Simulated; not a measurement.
**Collinear magnetic orders of LuZnFeO4**

Aim: find out whether LuZnFeO4 carries moments, and which collinear order costs least.

Program: an electronic-structure code. Level of theory: LDA with U = 4.5 eV on Fe d; plane-wave spin-polarised DFT, collinear, default PAW files, self-consistent single point. Results are calculated unless marked as measured.

**1. Starting point**

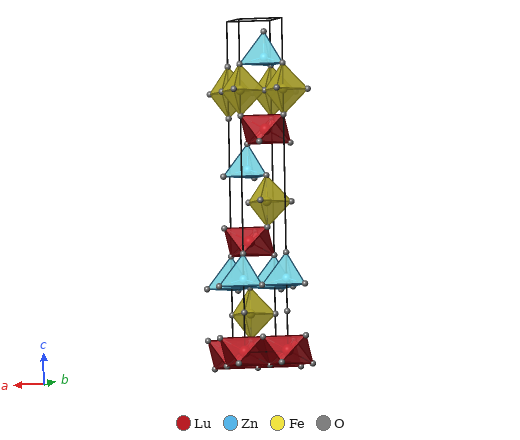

The cell as given, from a free direction (lutetium red, zinc blue, iron yellow, oxygen grey). This picture shows the conventional cell, with its axes. Bonds to atoms that aren't drawn are left out. Some periodic images of atoms are drawn too.

**2. Run 1 (ferro +)**

A self-consistent run from these starting moments shows which magnetic state they lead to.

All moments start parallel, the simplest order.

input.yaml

```yaml
crystal:
  lattice:
    - [1.71440242, 0.9898106987, 8.6070278776]
    - [-1.71440242, 0.9898106987, 8.6070278776]
    - [0.0, -1.9796213973, 8.6070278776]
  atoms:
    - { symbol: Lu, position: [0.003035, 0.003035, 0.003035] }
    - { symbol: Zn, position: [0.219243, 0.219243, 0.219243] }
    - { symbol: Fe, position: [0.78665, 0.78665, 0.78665], spin: 4.0 }
    - { symbol: O, position: [0.120009, 0.120009, 0.120009] }
    - { symbol: O, position: [0.86503, 0.86503, 0.86503] }
    - { symbol: O, position: [0.296212, 0.296212, 0.296212] }
    - { symbol: O, position: [0.70982, 0.70982, 0.70982] }
magnetization:
  spin_polarized: true
kpoints:
  mp_grid: { grid: [8, 8, 8] }
hamiltonian:
  xc: lda
  hubbard:
    sites: [{ species: Fe, l: d, u_eff: 4.5 }]
    projectors: ortho-atomic
scf:
  occupations: { method: fermi_dirac, width: 0.05 }
checkpoint:
  write: ground.run
  compress: false
  write_wavefunctions: false
  write_every: 100000
```

The run is started by

```
$ dft run input.yaml --threads 4 --pin off --max-ram 8192MiB --backend cpu --events-out ev --progress --plain --runs-dir out
```

Numbers of over 12 decimals in the logs are rounded to 6 here.

Log:

```text
basis.fft_grid_basis auto: the FFT boxes are laid along the combinations [[1, 0, -1], [0, 1, -1], [0, 0, 1]] of the cell's own vectors, 3.429, 3.429 and 8.832 Å long. The dense box has 24×24×60 points. Along the cell's own vectors, as sized, it would have 60×60×60, 6.25 times as many. Of the 6 symmetry operations that the crystal satisfies within crystal.symmetry.tolerance (time reversal apart; of a slab, those that  [...]
Engine: dft, aarch64-unknown-linux-gnu
Pseudopotentials: kind: paw
Pseudopotential: Lu, paw, valence charge 25, recommended cutoff 420 eV (normal), Lu.paw
Pseudopotential: Zn, paw, valence charge 12, recommended cutoff 420 eV (normal), Zn.paw
Pseudopotential: Fe, paw, valence charge 16, recommended cutoff 420 eV (normal), Fe.paw
Pseudopotential: O, paw, valence charge 6, recommended cutoff 420 eV (normal), O.paw
Functional definition: SPW92
  exchange = slater_x
  correlation = pw_c
Crystal: 7 atoms, lattice volume = 87.633 Å³
Basis set: ecut = 420 eV, 1709 PW (Γ), FFT grids on a1−a3, a2−a3, a3
Bands: 49, of which v1, the nominal top of the filled ones, is band 39 counted from 1 (38 counted from 0)
Symmetry: 6 space group operations
Space group: R3m (ITA 160), of the structure as read, at distance tolerance 4.4e-5 Å
Magnetic group: BNS 160.65 (UNI 1295), of the structure as read, at distance tolerance 4.4e-5 Å
k-points: 65 of 512 (time reversal used)
Non-local potential: Lu, projectors of the file, l = 0: 3, l = 1: 2, l = 2: 2, l = 3: 3
Non-local potential: Zn, projectors of the file, l = 0: 2, l = 1: 2, l = 2: 3, l = 3: 1
Non-local potential: Fe, projectors of the file, l = 0: 3, l = 1: 2, l = 2: 3, l = 3: 1
Non-local potential: O, projectors of the file, l = 0: 2, l = 1: 2, l = 2: 1
PAW form: soft (Blöchl's): semilocal exchange-correlation on the pseudo side does not see the compensation charge
PAW frozen core: Lu, regenerated for the run's functional, and the local potential with it (the file was generated under x = pbe(κ = 0.804, μ = 0.219515), c = pbe(β = 0.066725))
PAW frozen core: Zn, regenerated for the run's functional, and the local potential with it (the file was generated under x = pbe(κ = 0.804, μ = 0.219515), c = pbe(β = 0.066725))
PAW frozen core: Fe, regenerated for the run's functional, and the local potential with it (the file was generated under x = pbe(κ = 0.804, μ = 0.219515), c = pbe(β = 0.066725))
PAW frozen core: O, regenerated for the run's functional, and the local potential with it (the file was generated under x = pbe(κ = 0.804, μ = 0.219515), c = pbe(β = 0.066725))
PAW one-centre angular grid: Lu, 590 points (default); XC on 64 Gauss nodes
PAW one-centre angular grid: Zn, 590 points (default); XC on 64 Gauss nodes
PAW one-centre angular grid: Fe, 590 points (default); XC on 64 Gauss nodes
PAW one-centre angular grid: O, 110 points (default); XC on 64 Gauss nodes
Initial density: superposition of atomic densities (chi_scale 0.1, normalization cell, long waves kept (reshape's long-wave potential 0.99 eV rms))
Starting moments: Σ|m| = 4 μB on 1 of 7 sites
Initial wavefunctions: pseudopotential atomic-orbital guess
Functional: x = slater, c = lda
SCF iter   1: F=—  HF=-24389.378575 eV  |F-HF|=—  |Δ(HF+E_count)|=         —  Δρ=7.97e-2 (↑7.97e-2 ↓7.79e-2)  dr2=7.49e1  dr2_m=4.96e-1  M=3.912 μB ∫|m|=4.543 μB  β_m=1.00  ethr=3.10e-3  ⟨swp⟩=6.3  Hψ=27373  notcnv=0  defer=3
preconditioner: auto → Kerker (q_TF=auto, 2.670 Å⁻¹)  [metal: Δε(μ)=0.002 eV  Ē_g=11.735 eV  σ=0.050 eV  W_gap=0.01  n_scr=30 (ndim 8)  ℏωp=31.0 eV  f_vac=0.008  D(μ)=5.94/eV (n_scr^D=56)]
spin=Collinear: Kerker preconditioning applied to the charge; magnetization (m = ρ↑ − ρ↓) channel mixes plain (no charge-response kernel on spin).
SCF iter   2: F=—  HF=-24385.868563 eV  |F-HF|=—  |Δ(HF+E_count)|=    3.51e0  Δρ=4.14e-2 (↑4.14e-2 ↓3.93e-2)  dr2=1.14e1  dr2_m=5.39e-1  M=5.000 μB ∫|m|=5.002 μB  β_m=1.00  ethr=3.10e-3  ⟨swp⟩=4.1  Hψ=14559  notcnv=0  defer=247
preconditioner: auto → Resta (q_TF=auto, 2.670 Å⁻¹)  ε∞=6.8  [insulator: Δε(μ)=0.699 eV  Ē_g=13.436 eV  σ=0.050 eV  W_gap=1.00  n_scr=30 (ndim 8)  ℏωp=32.5 eV  f_vac=0.008  D(μ)=0.00/eV (n_scr^D=0)  ε∞_Penn≈6.8]
spin=Collinear: Resta preconditioning applied to the charge; magnetization (m = ρ↑ − ρ↓) channel mixes plain (no charge-response kernel on spin).
SCF iter   3: F=—  HF=-24384.542824 eV  |F-HF|=—  |Δ(HF+E_count)|=    1.33e0  Δρ=2.10e-2 (↑2.02e-2 ↓2.10e-2)  dr2=7.15e0  dr2_m=2.10e-2  M=5.000 μB ∫|m|=5.001 μB  β_m=0.30  ethr=3.10e-3  ⟨swp⟩=3.4  Hψ=13555  notcnv=0  defer=388
SCF iter   4: F=—  HF=-24383.147190 eV  |F-HF|=—  |Δ(HF+E_count)|=    1.40e0  Δρ=1.37e-2 (↑9.08e-3 ↓1.37e-2)  dr2=2.76e0  dr2_m=2.54e-2  M=5.000 μB ∫|m|=5.001 μB  β_m=0.30  ethr=3.10e-3  ⟨swp⟩=4.4  Hψ=16606  notcnv=0  defer=410
SCF iter   5: F=—  HF=-24382.831710 eV  |F-HF|=—  |Δ(HF+E_count)|=   3.15e-1  Δρ=1.16e-2 (↑8.80e-3 ↓1.16e-2)  dr2=1.30e0  dr2_m=1.80e-2  M=5.000 μB ∫|m|=5.001 μB  β_m=0.30  ethr=3.10e-3  ⟨swp⟩=3.4  Hψ=9805  notcnv=0  defer=440
SCF iter   6: F=—  HF=-24382.651986 eV  |F-HF|=—  |Δ(HF+E_count)|=   1.80e-1  Δρ=1.04e-2 (↑1.02e-2 ↓1.04e-2)  dr2=2.40e-1  dr2_m=1.85e-2  M=4.999 μB ∫|m|=4.999 μB  β_m=0.30  ethr=1.69e-3  ⟨swp⟩=4.6  Hψ=15122  notcnv=0  defer=460
SCF iter   7: F=—  HF=-24382.500825 eV  |F-HF|=—  |Δ(HF+E_count)|=   1.51e-1  Δρ=1.19e-2 (↑1.19e-2 ↓1.07e-2)  dr2=2.77e-1  dr2_m=1.46e-2  M=4.996 μB ∫|m|=4.997 μB  β_m=0.30  ethr=3.12e-4  ⟨swp⟩=4.9  Hψ=19198  notcnv=0  defer=438
SCF iter   8: F=—  HF=-24382.551487 eV  |F-HF|=—  |Δ(HF+E_count)|=   5.07e-2  Δρ=3.63e-3 (↑3.06e-3 ↓3.63e-3)  dr2=2.78e-2  dr2_m=5.95e-3  M=4.999 μB ∫|m|=5.001 μB  β_m=0.30  ethr=3.12e-4  ⟨swp⟩=4.4  Hψ=14258  notcnv=0  defer=408
SCF iter   9: F=—  HF=-24382.558514 eV  |F-HF|=—  |Δ(HF+E_count)|=   7.03e-3  Δρ=3.04e-3 (↑3.04e-3 ↓2.89e-3)  dr2=2.12e-2  dr2_m=2.58e-3  M=5.000 μB ∫|m|=5.001 μB  β_m=1.00  ethr=3.62e-5  ⟨swp⟩=2.7  Hψ=13140  notcnv=0  defer=408
SCF iter  10: F=—  HF=-24382.557998 eV  |F-HF|=—  |Δ(HF+E_count)|=   5.17e-4  Δρ=1.40e-3 (↑8.67e-4 ↓1.40e-3)  dr2=2.29e-3  dr2_m=4.13e-4  M=5.000 μB ∫|m|=5.002 μB  β_m=0.30  ethr=2.75e-5  ⟨swp⟩=2.6  Hψ=11582  notcnv=0  defer=433
[...]
spin-set hold released at iteration 11 (site moments contracting): the magnetisation degrees of freedom join the quasi-Newton model from the next iteration; the mixer history was flushed
SCF iter  12: F=—  HF=-24382.559062 eV  |F-HF|=—  |Δ(HF+E_count)|=   6.47e-4  Δρ=6.06e-4 (↑5.15e-4 ↓6.06e-4)  dr2=3.26e-4  dr2_m=1.45e-4  M=5.000 μB ∫|m|=5.002 μB  β_m=0.63  ethr=1.41e-6  ⟨swp⟩=2.3  Hψ=10690  notcnv=0  defer=433
SCF iter  13: F=—  HF=-24382.560427 eV  |F-HF|=—  |Δ(HF+E_count)|=   1.37e-3  Δρ=5.44e-4 (↑1.29e-4 ↓5.44e-4)  dr2=2.91e-4  dr2_m=5.40e-5  M=5.000 μB ∫|m|=5.003 μB  β_m=0.60  ethr=4.23e-7  ⟨swp⟩=3.2  Hψ=13656  notcnv=0  defer=433
SCF iter  14: F=—  HF=-24382.560404 eV  |F-HF|=—  |Δ(HF+E_count)|=   2.29e-5  Δρ=2.41e-4 (↑1.70e-4 ↓2.41e-4)  dr2=8.21e-5  dr2_m=9.38e-6  M=5.000 μB ∫|m|=5.003 μB  β_m=0.76  ethr=3.78e-7  ⟨swp⟩=3.0  Hψ=11838  notcnv=0  defer=433
SCF iter  15: F=—  HF=-24382.560408 eV  |F-HF|=—  |Δ(HF+E_count)|=   3.31e-6  Δρ=1.29e-4 (↑1.11e-4 ↓1.29e-4)  dr2=3.42e-5  dr2_m=7.73e-7  M=5.000 μB ∫|m|=5.003 μB  β_m=0.62  ethr=1.07e-7  ⟨swp⟩=2.9  Hψ=11768  notcnv=0  defer=433
SCF iter  16: F=—  HF=-24382.560394 eV  |F-HF|=—  |Δ(HF+E_count)|=   1.33e-5  Δρ=2.33e-5 (↑2.17e-5 ↓2.33e-5)  dr2=1.58e-6  dr2_m=1.20e-7  M=5.000 μB ∫|m|=5.003 μB  β_m=0.66  ethr=4.44e-8  ⟨swp⟩=3.0  Hψ=13324  notcnv=0  defer=433
SCF iter  17: F=—  HF=-24382.560395 eV  |F-HF|=—  |Δ(HF+E_count)|=   5.70e-7  Δρ=3.52e-5 (↑1.50e-5 ↓3.52e-5)  dr2=1.79e-6  dr2_m=1.30e-7  M=5.000 μB ∫|m|=5.003 μB  β_m=0.71  ethr=2.05e-9  ⟨swp⟩=3.1  Hψ=12267  notcnv=0  defer=433
SCF iter  18: F=—  HF=-24382.560395 eV  |F-HF|=—  |Δ(HF+E_count)|=   1.17e-7  Δρ=1.20e-5 (↑7.90e-6 ↓1.20e-5)  dr2=2.85e-7  dr2_m=9.41e-9  M=5.000 μB ∫|m|=5.003 μB  β_m=0.72  ethr=2.05e-9  ⟨swp⟩=2.1  Hψ=10823  notcnv=0  defer=433
iter 19 met the thresholds in force, and the SCF goes on: an eigenvalue changes by 0.83 meV, over its tolerance of 0.50 meV (output.eigenvalues, Limitations)
SCF iter  19: F=-24382.560395 eV  HF=-24382.560395 eV  |F-HF|=2.32e-8  |Δ(HF+E_count)|=   2.04e-8  Δρ=4.58e-6 (↑3.18e-6 ↓4.58e-6)  dr2=4.53e-8  dr2_m=1.33e-9  M=5.000 μB ∫|m|=5.003 μB  β_m=0.76  ethr=1.30e-10  ⟨swp⟩=4.0  Hψ=20535  notcnv=0
SCF iter  20: F=-24382.560395 eV  HF=-24382.560395 eV  |F-HF|=6.09e-9  |Δ(HF+E_count)|=   2.21e-9  Δρ=1.78e-6 (↑1.50e-6 ↓1.78e-6)  dr2=1.11e-8  dr2_m=3.23e-10  M=5.000 μB ∫|m|=5.003 μB  ethr=5.88e-11  ⟨swp⟩=2.1  Hψ=21380  notcnv=0
SCF 1 converged in 20 iterations: F = -24382.560395 eV  dr2 = 1.11e-8
  greatest PAW one-centre occupation: 1.003 electrons in one spin orbital (limit 2), on the Fe atom at site 2 (counted from 0), in its partial waves of l = 1
SCF converged after 20 iterations
an eigenvalue changed by more than its tolerance at an iteration that met the thresholds in force, so the SCF went on 1 time: the last check found none over its tolerance
Magnetization: 4.9997 μB (40.9999 up, 36.0001 down)
Absolute magnetization: 5.0029 μB (∫|ρ↑−ρ↓|, with the PAW one-centre terms)
Spin contamination: 0.0045 ħ² per cell (⟨S²⟩ above its minimum at these occupations)
Per-site moments (μB) at R_I (Å): [(0.00912174, 0.921639), (0.00812946, 0.819812), (3.871163, 0.816594), (0.327012, 0.816594), (0.122907, 0.834841), (0.016666, 0.819812), (0.120128, 0.818331)]
Free energy (F): -24382.560395 eV
Harris-Foulkes:  -24382.560395 eV  (|F-HF|=6.09e-9)
Internal energy: -24382.560284 eV  (E = F + TS)
E sigma→0 (E₀):  -24382.560340 eV
Entropy (-TS):   -0.000111 eV (-0.016 meV/atom)
Fermi energy:    9.664043 eV
--- Per-component energies (eV) ---
  E_band       = -348.809750
  E_kinetic    = 1578.857928
  E_local      = -12976.342574  (includes V_loc(G=0)·N_el)
  E_nonlocal   = 1638.601997
  E_hartree    = 5376.067302
  E_xc         = -753.688360
  E_vxc        = -829.147878  (∫ρ·V_xc dr)
  E_hubbard    = 1.640727  (on-site DFT+U / exact-exchange correction)
  E_vhub       = -9.987874  (the Hubbard potential's part of the band-sum identity)
  E_paw        = -10790.394427  (= ΣΔE_a)
  E_vpaw       = -502.936367  (= ΣTr[D̂ρ^β])
  E_aug_tail   = 0.010407  (compensation charges beyond the density's cutoff)
  E_ewald      = -8461.978283
  E_core_change = 4.664998  (= ΣΔE_core)
  E_smearing   = -0.000111  (= −TS)
  E_closure    = -0.000000  (closes the sum)
  Σ components = -24382.560395   (vs F -24382.560395, Δ=0.00e0)
Occupation matrices written to <dir>
```

Elapsed: 38 s, on 4 threads of Arm Neoverse V1, shared host; peak memory 0.77 GiB.

Site moment by atom:

```csv
atom,site moment (μB)
Lu1,0.01
Zn2,0.01
Fe3,3.87
O4,0.33
O5,0.12
O6,0.02
O7,0.12
```

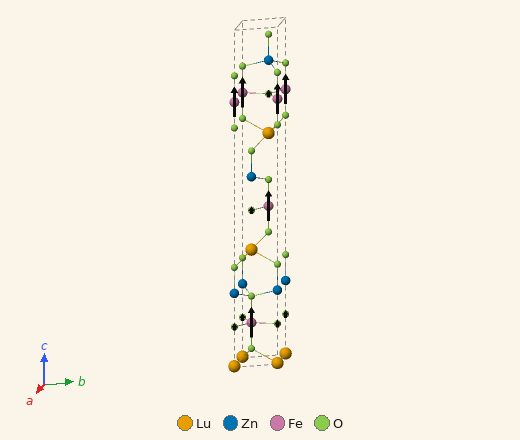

Site moment as arrows, the longest 3.87 μB. Up and down stand for the sign. Arrows give size and sign along the axis of quantisation, drawn up and down the page. Each arrow also spans its atom, so small moments look longer than they are. Bonds to atoms that aren't drawn are left out. Some periodic images of atoms are drawn too.

The run ends ferromagnetic, with moments up to 3.87 μB.

(Continued in part 2 of 2.)

[Logs and program files are shortened in this print: banners, set-up blocks, solver, clock and traceback lines can be left out without a mark of their own.]

[Logs are printed without paths, hosts, clocks, repeated set-up lines and the standing remarks that a program may print on its own settings, such as how far it seeks lower states.]

[Hosts, paths, dates, database ids (printed as entryN), source tags and the programs' standing remarks are cut or masked in the printed files.]

[Where a cell is said to come from a database of computed structures, the database is the Materials Project.]
